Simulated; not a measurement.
## BP (F-43m): Co_B, q = −2

How does the lattice of BP (F-43m) respond to Co_B at charge −2, and which states lie at the filling edge? The model is a cell of 54 host atoms with 1 B taken out and 1 Co put in.

Method: plane-wave PAW DFT, r2SCAN; relaxation and single points of a defect supercell at fixed charge in a uniform background.

### Step 1. Set-up

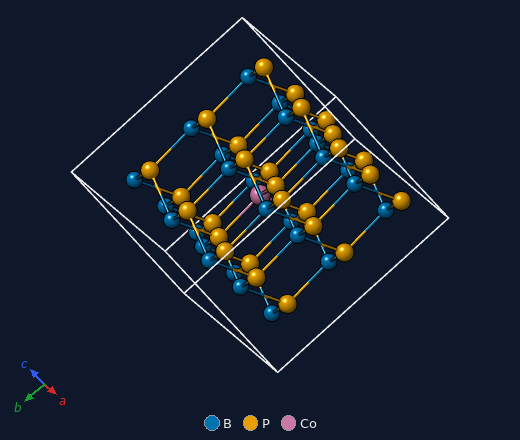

The starting structure, seen from a free direction (boron blue, phosphorus orange, cobalt pink).

The cell holds 54 atoms: 26 B, 27 P and 1 Co. Cell: a = 9.623 Å, b = 9.623 Å, c = 9.623 Å, α = 60.0°, β = 60.0°, γ = 60.0°. It derives from BP (space group F-43m). Nearest the centre at fractional (0.667, 0.333, 0.667): Co47 at 0.00 Å, P22 at 1.96 Å, P40 at 1.96 Å, P24 at 1.96 Å, P28 at 1.96 Å, B41 at 3.21 Å, B35 at 3.21 Å, B29 at 3.21 Å. The cell carries charge −2.

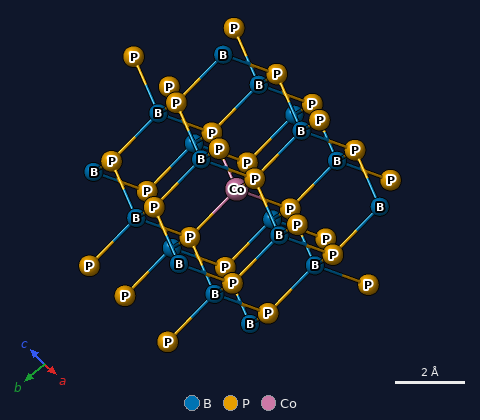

The atoms within 5 Å of the centre.

Screening for the image-charge correction: ε∞ = 9.31, ε0 = 9.42, computed on the host (DFPT, PBEsol, on the r2SCAN cell), and a cell off the functional's own equilibrium shifts the ionic part.

The cell's shortest repeat is 9.6 Å.

Spin is on, and the cell's moment is fixed at 2 μB.

### Step 2. Geometry, r2SCAN

Each atom starts 0.05 Å or so off its site in a random direction: a symmetric start keeps its symmetry, and would miss off-centre moves and Jahn–Teller distortions. Forces are taken on a 2×2×2 shifted mesh. The cell holds 2 electrons more than the neutral one, with a uniform background that keeps it neutral on the whole. The moment is locked at 2 μB to get this spin state; other moments, where tried, are runs of their own.

The input, qm2_M2.relax/input.yaml:

```yaml
crystal:
  lattice:
    - [0.0, 6.80455623, 6.80455623]
    - [6.80455623, 0.0, 6.80455623]
    - [6.80455623, 6.80455623, 0.0]
  atoms:
    - { symbol: B, position: [0.0, 0.0, 0.0] }
    - { symbol: P, position: [0.25, 0.25, 0.25] }
    - { symbol: B, position: [0.0, 0.0, 0.33333333] }
    - { symbol: P, position: [0.25, 0.25, 0.58333333] }
    - { symbol: B, position: [0.0, 0.0, 0.66666667] }
    - { symbol: P, position: [0.25, 0.25, 0.91666667] }
    - { symbol: B, position: [0.0, 0.33333333, 0.0] }
    - { symbol: P, position: [0.25, 0.58333333, 0.25] }
    - { symbol: B, position: [0.0, 0.33333333, 0.33333333] }
    - { symbol: P, position: [0.25, 0.58333333, 0.58333333] }
    - { symbol: B, position: [0.0, 0.33333333, 0.66666667] }
    - { symbol: P, position: [0.25, 0.58333333, 0.91666667] }
    - { symbol: B, position: [0.0, 0.66666667, 0.0] }
    - { symbol: P, position: [0.25, 0.91666667, 0.25] }
    - { symbol: B, position: [0.0, 0.66666667, 0.33333333] }
    - { symbol: P, position: [0.25, 0.91666667, 0.58333333] }
    - { symbol: B, position: [0.0, 0.66666667, 0.66666667] }
    - { symbol: P, position: [0.25, 0.91666667, 0.91666667] }
    - { symbol: B, position: [0.33333333, 0.0, 0.0] }
    - { symbol: P, position: [0.58333333, 0.25, 0.25] }
    - { symbol: B, position: [0.33333333, 0.0, 0.33333333] }
    - { symbol: P, position: [0.58333333, 0.25, 0.58333333] }
    - { symbol: B, position: [0.33333333, 0.0, 0.66666667] }
    - { symbol: P, position: [0.58333333, 0.25, 0.91666667] }
    - { symbol: B, position: [0.33333333, 0.33333333, 0.0] }
    - { symbol: P, position: [0.58333333, 0.58333333, 0.25] }
    - { symbol: B, position: [0.33333333, 0.33333333, 0.33333333] }
    - { symbol: P, position: [0.58333333, 0.58333333, 0.58333333] }
    - { symbol: B, position: [0.33333333, 0.33333333, 0.66666667] }
    - { symbol: P, position: [0.58333333, 0.58333333, 0.91666667] }
    - { symbol: B, position: [0.33333333, 0.66666667, 0.0] }
    - { symbol: P, position: [0.58333333, 0.91666667, 0.25] }
    - { symbol: B, position: [0.33333333, 0.66666667, 0.33333333] }
    - { symbol: P, position: [0.58333333, 0.91666667, 0.58333333] }
    - { symbol: B, position: [0.33333333, 0.66666667, 0.66666667] }
    - { symbol: P, position: [0.58333333, 0.91666667, 0.91666667] }
    - { symbol: B, position: [0.66666667, 0.0, 0.0] }
    - { symbol: P, position: [0.91666667, 0.25, 0.25] }
    - { symbol: B, position: [0.66666667, 0.0, 0.33333333] }
    - { symbol: P, position: [0.91666667, 0.25, 0.58333333] }
    - { symbol: B, position: [0.66666667, 0.0, 0.66666667] }
    - { symbol: P, position: [0.91666667, 0.25, 0.91666667] }
    - { symbol: B, position: [0.66666667, 0.33333333, 0.0] }
    - { symbol: P, position: [0.91666667, 0.58333333, 0.25] }
    - { symbol: B, position: [0.66666667, 0.33333333, 0.33333333] }
    - { symbol: P, position: [0.91666667, 0.58333333, 0.58333333] }
    - { symbol: Co, position: [0.66666667, 0.33333333, 0.66666667], spin: 2.0 }
    - { symbol: P, position: [0.91666667, 0.58333333, 0.91666667] }
    - { symbol: B, position: [0.66666667, 0.66666667, 0.0] }
    - { symbol: P, position: [0.91666667, 0.91666667, 0.25] }
    - { symbol: B, position: [0.66666667, 0.66666667, 0.33333333] }
    - { symbol: P, position: [0.91666667, 0.91666667, 0.58333333] }
    - { symbol: B, position: [0.66666667, 0.66666667, 0.66666667] }
    - { symbol: P, position: [0.91666667, 0.91666667, 0.91666667] }
  host:
    repeats: [3, 3, 3]
    atoms:
      - { symbol: B, position: [0.0, 0.0, 0.0] }
      - { symbol: P, position: [0.75, 0.75, 0.75] }
total_charge: -2
basis:
  ecutwfc: 500
  xc_grid: 2
hamiltonian:
  xc: r2scan
  pseudopotentials: { kind: paw, paw: { folder: soft_1 } }
kpoints:
  mp_grid: { grid: [2, 2, 2], shift: [0.5, 0.5, 0.5] }
magnetization:
  spin_polarized: true
  initial_magnetization: 2
  spin_locking: { lock_magnetization: hard }
scf:
  occupations: { method: fixed }
  max_iter: 80
output:
  forces: true
  charged_corrections:
    epsilon: 9.31
    static_epsilon: 9.42
    defect_position: [0.666667, 0.333333, 0.666667]
relax:
  f_tol: 0.02
  max_steps: 80
  random_displacement: { amplitude: 0.05, seed: 3923 }
checkpoint:
  write: "../qm2_M2.relax.run"
  compress: false
  write_wavefunctions: true
  write_every: 100000
```

Launch:

```console
dft run input.yaml --threads 4 --pin off --max-ram 7536MiB --backend cpu --events-out ev --progress --plain --runs-dir out
```

Numbers of over 12 decimals in the logs are rounded to 6 here.

The program printed:

```text
[... repeated set-up lines and file paths are left out, and long positions are rounded to six places ...]
Warning: This run holds its total moment fixed (magnetization.spin_locking.lock_magnetization: hard) and mixes its density by anderson or broyden (scf.mixing.algorithm, typed or taken by auto). [...]
Engine: dft, aarch64-unknown-linux-gnu
Pseudopotentials: kind: paw
Pseudopotential: B, paw, valence charge 3, recommended cutoff 500 eV (meta_gga), soft_1/B.paw
Pseudopotential: P, paw, valence charge 5, recommended cutoff 500 eV (meta_gga), soft_1/P.paw
Pseudopotential: Co, paw, valence charge 17, recommended cutoff 500 eV (meta_gga), soft_1/Co.paw
Functional definition: r2SCAN
  parameter k0 = 0.174
  parameter k1 = 0.065
  parameter a1 = 4.9479
  exchange = r2scan_x(k0 = k0, k1 = k1, a1 = a1)
  correlation = r2scan_c
Crystal: 54 atoms, lattice volume = 630.129 Å³
Basis set: ecut = 500 eV, 16049 PW (Γ), exchange–correlation on 144×144×144 points (8 copies of the dense FFT grid, shifted against one another)
Bands: 171, of which v1, the nominal top of the filled ones, is band 116 counted from 1 (115 counted from 0)
Symmetry: 1 space group operations
k-points: 4 of 8 (time reversal used)
Non-local potential: B, projectors of the file, l = 0: 2, l = 1: 2, l = 2: 1
Non-local potential: P, projectors of the file, l = 0: 2, l = 1: 2, l = 2: 1
Non-local potential: Co, projectors of the file, l = 0: 3, l = 1: 2, l = 2: 3, l = 3: 1
PAW form: soft (Blöchl's): semilocal exchange-correlation on the pseudo side does not see the compensation charge
PAW frozen core: B, regenerated for the run's functional (the file was generated under x = pbe(κ = 0.804, μ = 0.219515), c = pbe(β = 0.066725))
PAW frozen core: P, regenerated for the run's functional (the file was generated under x = pbe(κ = 0.804, μ = 0.219515), c = pbe(β = 0.066725))
PAW frozen core: Co, regenerated for the run's functional (the file was generated under x = pbe(κ = 0.804, μ = 0.219515), c = pbe(β = 0.066725))
PAW one-centre angular grid: B, 302 points (default); XC on 223 of its mesh's 2233 points in the sphere
PAW one-centre angular grid: P, 302 points (default); XC on 160 Gauss nodes
PAW one-centre angular grid: Co, 590 points (default); XC on 160 Gauss nodes
Initial density: superposition of atomic densities (chi_scale 0.1, normalization cell)
Starting moments: Σ|m| = 2 μB on 1 of 54 sites
Initial wavefunctions: pseudopotential atomic-orbital guess
Functional: x = r2scan, c = r2scan; τ floored in thin density (d = 2e-4 eV/Å³)
SCF iter   1: F=—  HF=-29708.817078 eV  |F-HF|=—  |Δ(HF+E_count)|=         —  Δρ=4.45e-2 (↑4.45e-2 ↓4.34e-2)  dr2=4.84e1  dr2_τ=1.45e0  dr2_m=8.94e-1  M=2.000 μB ∫|m|=2.019 μB  β_m=1.20  ethr=3.10e-3  ⟨swp⟩=5.8  Hψ=4937  notcnv=0  defer=395
preconditioner: auto → Resta (q_TF=auto, 2.310 Å⁻¹)  ε∞=4.7  [insulator: Δε(μ)=0.133 eV  Ē_g=11.501 eV  n_scr=136 (ndim 8)  ℏωp=22.1 eV  f_vac=0.000  ε∞_Penn≈4.7]
spin=Collinear: Resta preconditioning applied to the charge; magnetization (m = ρ↑ − ρ↓) channel mixes plain (no charge-response kernel on spin).
SCF iter   2: F=—  HF=-29702.898701 eV  |F-HF|=—  |Δ(HF+E_count)|=    5.92e0  Δρ=2.94e-2 (↑2.94e-2 ↓2.93e-2)  dr2=2.25e1  dr2_τ=4.81e-2  dr2_m=3.01e-3  M=2.000 μB ∫|m|=2.090 μB  β_m=1.20  ethr=3.10e-3  ⟨swp⟩=2.1  Hψ=2400  notcnv=0  defer=408  κ⁻¹=1.0e0(r=1)
SCF iter   3: F=—  HF=-29700.160285 eV  |F-HF|=—  |Δ(HF+E_count)|=    2.74e0  Δρ=1.33e-2 (↑1.33e-2 ↓1.24e-2)  dr2=3.55e0  dr2_τ=1.42e-2  dr2_m=1.40e-2  M=2.000 μB ∫|m|=2.188 μB  β_m=1.20  ethr=3.10e-3  ⟨swp⟩=2.8  Hψ=1956  notcnv=0  defer=413  κ⁻¹=1.6e-1(r=2)
SCF iter   4: F=—  HF=-29700.057425 eV  |F-HF|=—  |Δ(HF+E_count)|=   1.03e-1  Δρ=1.10e-2 (↑6.90e-3 ↓1.10e-2)  dr2=1.88e0  dr2_τ=4.46e-3  dr2_m=5.09e-2  M=2.000 μB ∫|m|=2.104 μB  β_m=1.20  ethr=1.53e-3  ⟨swp⟩=2.4  Hψ=2391  notcnv=0  defer=414  κ⁻¹=9.9e-2(r=3)
SCF iter   5: F=—  HF=-29699.944770 eV  |F-HF|=—  |Δ(HF+E_count)|=   1.13e-1  Δρ=4.42e-3 (↑4.30e-3 ↓4.42e-3)  dr2=4.98e-1  dr2_τ=1.42e-3  dr2_m=1.63e-3  M=2.000 μB ∫|m|=2.141 μB  β_m=1.20  ethr=8.11e-4  ⟨swp⟩=2.4  Hψ=1148  notcnv=0  defer=421  κ⁻¹=7.1e-3(r=4)
SCF iter   6: F=—  HF=-29699.967669 eV  |F-HF|=—  |Δ(HF+E_count)|=   2.29e-2  Δρ=1.43e-3 (↑1.43e-3 ↓1.05e-3)  dr2=2.97e-2  dr2_τ=3.19e-4  dr2_m=1.02e-3  M=2.000 μB ∫|m|=2.124 μB  β_m=1.20  ethr=2.15e-4  ⟨swp⟩=3.0  Hψ=2379  notcnv=0  defer=422  κ⁻¹=1.4e-3(r=5)
SCF iter   7: F=—  HF=-29699.973311 eV  |F-HF|=—  |Δ(HF+E_count)|=   5.64e-3  Δρ=7.41e-4 (↑7.41e-4 ↓7.31e-4)  dr2=7.75e-3  dr2_τ=1.94e-4  dr2_m=8.11e-6  M=2.000 μB ∫|m|=2.121 μB  β_m=1.20  ethr=1.28e-5  ⟨swp⟩=3.5  Hψ=1909  notcnv=0  defer=424  κ⁻¹=5.9e-5(r=6)
SCF iter   8: F=—  HF=-29699.978613 eV  |F-HF|=—  |Δ(HF+E_count)|=   5.30e-3  Δρ=2.25e-4 (↑2.25e-4 ↓2.08e-4)  dr2=5.41e-4  dr2_τ=1.15e-5  dr2_m=2.09e-5  M=2.000 μB ∫|m|=2.121 μB  β_m=1.20  ethr=3.34e-6  ⟨swp⟩=2.0  Hψ=1934  notcnv=0  defer=424  κ⁻¹=1.0e-5(r=7)
SCF iter   9: F=—  HF=-29699.979246 eV  |F-HF|=—  |Δ(HF+E_count)|=   6.33e-4  Δρ=7.85e-5 (↑7.85e-5 ↓7.69e-5)  dr2=1.32e-4  dr2_τ=7.16e-7  dr2_m=1.05e-6  M=2.000 μB ∫|m|=2.118 μB  β_m=1.20  ethr=2.33e-7  ⟨swp⟩=2.0  Hψ=1918  notcnv=0  defer=424  κ⁻¹=2.7e-6(r=8)
SCF iter  10: F=—  HF=-29699.979396 eV  |F-HF|=—  |Δ(HF+E_count)|=   1.50e-4  Δρ=8.44e-5 (↑2.34e-5 ↓8.44e-5)  dr2=6.92e-5  dr2_τ=2.85e-7  dr2_m=7.41e-6  M=2.000 μB ∫|m|=2.115 μB  β_m=1.20  ethr=5.70e-8  ⟨swp⟩=2.5  Hψ=1922  notcnv=0  defer=424  κ⁻¹=5.6e-7(r=8)
SCF iter  11: F=—  HF=-29699.979402 eV  |F-HF|=—  |Δ(HF+E_count)|=   6.10e-6  Δρ=2.85e-5 (↑1.04e-5 ↓2.85e-5)  dr2=9.23e-6  dr2_τ=8.27e-8  dr2_m=8.45e-7  M=2.000 μB ∫|m|=2.116 μB  β_m=1.20  ethr=4.31e-9  ⟨swp⟩=3.6  Hψ=3950  notcnv=0  κ⁻¹=2.8e-7(r=8)
SCF iter  12: F=-29699.979411 eV  HF=-29699.979409 eV  |F-HF|=2.68e-6  |Δ(HF+E_count)|=   6.51e-6  Δρ=1.80e-5 (↑6.31e-6 ↓1.80e-5)  dr2=3.62e-6  dr2_τ=2.30e-8  dr2_m=2.58e-7  M=2.000 μB ∫|m|=2.116 μB  ethr=3.98e-9  ⟨swp⟩=4.9  Hψ=3522  notcnv=0
SCF 1 converged in 12 iterations: F = -29699.979411 eV  dr2 = 3.62e-6
  greatest PAW one-centre occupation: 1.002 electrons in one spin orbital (limit 2), on the Co atom at site 46 (counted from 0), in its partial waves of l = 1
relax step   1: F+E_penalty+E_count = -29699.97941119 eV  Δ(F+E_penalty+E_count) = +0.000e0 eV  max|allowed force component| = 2.756e0 eV/Å  Δτ_max = 0.0000 Å  (12 SCF iters, dr2 threshold 1.00e-5 eV, accepted)
[... the SCF cycles and remarks between the steps are left out from here to the last step ...]
[...]
SCF iter   5: F=—  HF=-29701.922773 eV  |F-HF|=—  |Δ(HF+E_count)|=   3.89e-4  Δρ=1.27e-4 (↑1.14e-4 ↓1.27e-4)  dr2=1.65e-4  dr2_τ=1.49e-6  dr2_m=9.43e-6  M=2.000 μB ∫|m|=2.287 μB  β_m=1.20  ethr=6.64e-7  ⟨swp⟩=2.0  Hψ=1924  notcnv=0  defer=418  κ⁻¹=5.0e-3(r=4)
SCF iter   6: F=—  HF=-29701.922900 eV  |F-HF|=—  |Δ(HF+E_count)|=   1.27e-4  Δρ=5.18e-5 (↑4.68e-5 ↓5.18e-5)  dr2=3.52e-5  dr2_τ=2.22e-7  dr2_m=3.74e-7  M=2.000 μB ∫|m|=2.288 μB  β_m=1.20  ethr=7.10e-8  ⟨swp⟩=3.0  Hψ=1938  notcnv=0  defer=413  κ⁻¹=2.3e-4(r=5)
SCF iter   7: F=—  HF=-29701.922709 eV  |F-HF|=—  |Δ(HF+E_count)|=   1.91e-4  Δρ=2.27e-5 (↑2.01e-5 ↓2.27e-5)  dr2=9.24e-6  dr2_τ=3.77e-8  dr2_m=1.50e-7  M=2.000 μB ∫|m|=2.289 μB  β_m=1.20  ethr=1.52e-8  ⟨swp⟩=3.0  Hψ=1934  notcnv=0  defer=408  κ⁻¹=4.5e-5(r=6)
SCF iter   8: F=—  HF=-29701.922717 eV  |F-HF|=—  |Δ(HF+E_count)|=   7.41e-6  Δρ=1.05e-5 (↑9.88e-6 ↓1.05e-5)  dr2=1.35e-6  dr2_τ=9.30e-9  dr2_m=5.92e-8  M=2.000 μB ∫|m|=2.289 μB  β_m=1.20  ethr=3.98e-9  ⟨swp⟩=2.9  Hψ=1933  notcnv=0  defer=408  κ⁻¹=2.2e-5(r=7)
SCF iter   9: F=—  HF=-29701.922718 eV  |F-HF|=—  |Δ(HF+E_count)|=   1.49e-6  Δρ=7.55e-6 (↑6.19e-6 ↓7.55e-6)  dr2=8.18e-7  dr2_τ=4.55e-9  dr2_m=1.18e-8  M=2.000 μB ∫|m|=2.289 μB  β_m=1.20  ethr=5.81e-10  ⟨swp⟩=2.6  Hψ=1932  notcnv=0  defer=408  κ⁻¹=4.8e-6(r=8)
SCF iter  10: F=-29701.922719 eV  HF=-29701.922719 eV  |F-HF|=5.54e-8  |Δ(HF+E_count)|=   9.50e-7  Δρ=2.15e-6 (↑1.91e-6 ↓2.15e-6)  dr2=6.83e-8  dr2_τ=4.21e-10  dr2_m=3.08e-9  M=2.000 μB ∫|m|=2.289 μB  ethr=4.31e-11  ⟨swp⟩=3.9  Hψ=5238  notcnv=0
SCF 6 converged in 10 iterations: F = -29701.922719 eV  dr2 = 6.83e-8
relax step   6: F+E_penalty+E_count = -29701.92271935 eV  Δ(F+E_penalty+E_count) = -3.024e-4 eV  max|allowed force component| = 6.528e-3 eV/Å  Δτ_max = 0.0026 Å  (10 SCF iters, accepted)
NSCF: frozen V_eff on 4 k-points
the band table was solved once a step of the walk had ended and its energy, with any forces and stress, was formed, with the checks that follow a solve (7892 applications of the Hamiltonian). They found nothing against the state; [...]
iter 1 solved again at ethr=2.95e-11 eV; its pass at ethr=3.10e-3 eV (dr2=6.84e-8 eV) is discarded
SCF iter   1: F=—  HF=-29701.922719 eV  |F-HF|=—  |Δ(HF+E_count)|=         —  Δρ=2.15e-6 (↑1.91e-6 ↓2.15e-6)  dr2=6.82e-8  dr2_τ=4.21e-10  dr2_m=3.09e-9  M=2.000 μB ∫|m|=2.289 μB  β_m=1.20  ethr=2.95e-11  ⟨swp⟩=1.0  Hψ=3808  notcnv=0
SCF iter   2: F=-29701.922719 eV  HF=-29701.922719 eV  |F-HF|=3.89e-8  |Δ(HF+E_count)|=   3.07e-8  Δρ=1.69e-6 (↑1.54e-6 ↓1.69e-6)  dr2=4.62e-8  dr2_τ=2.01e-10  dr2_m=2.09e-10  M=2.000 μB ∫|m|=2.289 μB  ethr=2.94e-11  ⟨swp⟩=4.0  Hψ=3301  notcnv=0
SCF 7 converged in 2 iterations: F = -29701.922719 eV  dr2 = 4.62e-8
NSCF: frozen V_eff on 4 k-points
the band table was solved once a step of the walk had ended and its energy, with any forces and stress, was formed, with the checks that follow a solve (5084 applications of the Hamiltonian). They found nothing against the state; [...]
SCF converged after 2 iterations
Stability not checked: this state was not tested for a lower state beside it, because the mixer in use, unlike msr1, does not test its closes by its own steps (another_mixer; see scf.mixing.algorithm and scf.lower_state_search)
Magnetization: 2.0000 μB (117.0000 up, 115.0000 down)
Absolute magnetization: 2.2916 μB (∫|ρ↑−ρ↓|, with the PAW one-centre terms)
Spin contamination: 0.1739 ħ² per cell (⟨S²⟩ above its minimum at these occupations)
Per-site moments (μB) at R_I (Å): [(-0.000372332, 0.810750), (0.00709639, 0.796488), (-0.0010976, 0.811159), [... 51 left out ...]
Free energy (F): -29701.922719 eV
Harris-Foulkes:  -29701.922719 eV  (|F-HF|=3.89e-8)
Internal energy: -29701.922719 eV  (E = F + TS)
E sigma→0 (E₀):  -29701.922719 eV
Fermi energy:    11.103511 (↑ 10.720374, ↓ 11.103511) eV
--- Per-component energies (eV) ---
  E_band       = 158.101736
  E_kinetic    = 3555.513665
  E_local      = -6730.670289  (includes V_loc(G=0)·N_el)
  E_nonlocal   = 1490.850897
  E_hartree    = 2816.942246
  E_xc         = -2822.862516
  E_vxc        = -3069.861486  (∫ρ·V_xc dr)
  E_paw        = -18942.741607  (= ΣΔE_a)
  E_vpaw       = -865.130094  (= ΣTr[D̂ρ^β])
  E_aug_tail   = -0.000069  (compensation charges beyond the density's cutoff)
  E_vtau       = 143.522818  (kinetic-family band-sum trace: ∫τ·v_τ [+ j·A + Jᵃ·Aᵃ] dr)
  E_ewald      = -9065.727602
  E_core_change = -3.227444  (= ΣΔE_core)
  E_smearing   = -0.000000  (= −TS)
  E_closure    = 0.000000  (closes the sum)
  E_deformation_potential = -33.044639  (in the stress; not in F)
  Σ components = -29701.922719   (vs F -29701.922719, Δ=0.00e0)
--- Forces (eV/Å), atoms counted from 1 ---
  atom   1  B      0.00197005    -0.00214037    -0.00060287
  atom   2  P      0.00098611    -0.00286415     0.00114125
  [... 19 atoms left out ...]
  atom  22  P      0.00133946     0.00167802     0.00372620
  [... 1 atom left out ...]
  atom  24  P     -0.00002668     0.00374608    -0.00016550
  atom  25  B     -0.00084610    -0.00334865    -0.00300947
  [... 2 atoms left out ...]
  atom  28  P     -0.00162960     0.00173630     0.00174902
  atom  29  B      0.00204810     0.00109619     0.00020217
  [... 5 atoms left out ...]
  atom  35  B      0.00108406    -0.00247134    -0.00258951
  [... 4 atoms left out ...]
  atom  40  P      0.00419787    -0.00590749    -0.00014591
  atom  41  B     -0.00155311     0.00102272    -0.00156107
  [... 3 atoms left out ...]
  atom  45  B      0.00052746    -0.00009388    -0.00083730
  [... 1 atom left out ...]
  atom  47  Co     0.00217769    -0.00208413    -0.00585253
  [... 7 atoms left out ...]
  max |Σ_I F_I| component: 3.10e-3 eV/Å
--- Charged-cell corrections in eV (Makov–Payne, q = -2.000 e, ε = 9.420) ---
  F (periodic)     = -29701.922719  (uncorrected; the corrections below are reported, never added to it)
  E_corr1          = +1.029977  (monopole, q²α_M/2εL)
  F Makov-Payne    = -29700.892743  (F + E_corr1; no measured alignment; for a localised charge, not one spread in a band: unchecked)
  no potential alignment in this run, which stands beside a crystal: run the host's input off dft write-host-input, and read the two finished runs by dft place-levels (neither reads a slab, a wire or a sheet, whose cell leaves a vacuum)
--- Band table (eV; the first three rows and the last of 8) ---
  k-point 0 ↑: bands = ["-88.5059", "-50.4986", "-50.3813", "-50.3808", [... 163 left out ...] "15.8820", "15.9562", "16.0025", "16.0033"]
  k-point 1 ↑: bands = ["-88.5059", "-50.4986", "-50.3813", "-50.3808", [... 163 left out ...] "15.7865", "15.9849", "16.0098", "16.0253"]
  [... further k-points left out ...]
--- Relaxed structure (6 steps of the walk, 5 accepted, 0 SCFs on fresh bases) ---
  F+E_penalty+E_count = -29701.92271935 eV   max|allowed force component| = 6.528e-3 eV/Å
  atoms:
    - { symbol: B, position: [-0.000280, -0.000399, -0.000283] }
    - { symbol: P, position: [0.249168, 0.250142, 0.249114] }
    [... 19 atoms left out ...]
    - { symbol: P, position: [0.580566, 0.246912, 0.580612] }
    [... 1 atom left out ...]
    - { symbol: P, position: [0.578330, 0.244687, 0.930352] }
    - { symbol: B, position: [0.332586, 0.331432, 0.003374] }
    [... 2 atoms left out ...]
    - { symbol: P, position: [0.578288, 0.596775, 0.578348] }
    - { symbol: B, position: [0.333870, 0.331300, 0.664995] }
    [... 5 atoms left out ...]
    - { symbol: B, position: [0.332567, 0.669690, 0.665111] }
    [... 4 atoms left out ...]
    - { symbol: P, position: [0.930689, 0.244532, 0.578270] }
    - { symbol: B, position: [0.664968, 0.000209, 0.665007] }
    [... 3 atoms left out ...]
    - { symbol: B, position: [0.664969, 0.331313, 0.333884] }
    [... 1 atom left out ...]
    - { symbol: Co, position: [0.668647, 0.334714, 0.668272] }
    [... 7 atoms left out ...]
```

Run time: 7.5 min. Hardware: 4 threads of Arm Neoverse V1, shared host; peak memory 3.7 GiB; 29 min of CPU time.

[end of part 1 of 2]

[Logs are printed without paths, hosts, clocks, repeated set-up lines and the standing remarks that a program may print on its own settings, such as how far it seeks lower states.]

[Hosts, paths, dates, database ids (printed as entryN), source tags and the programs' standing remarks are cut or masked in the printed files.]

[A defect's name tells the site on which it was built; relaxed atoms can leave that site.]

[For some hosts the program warned that the k-mesh of the response run may be too coarse for force constants and the static dielectric constant; such warnings are not shown here.]
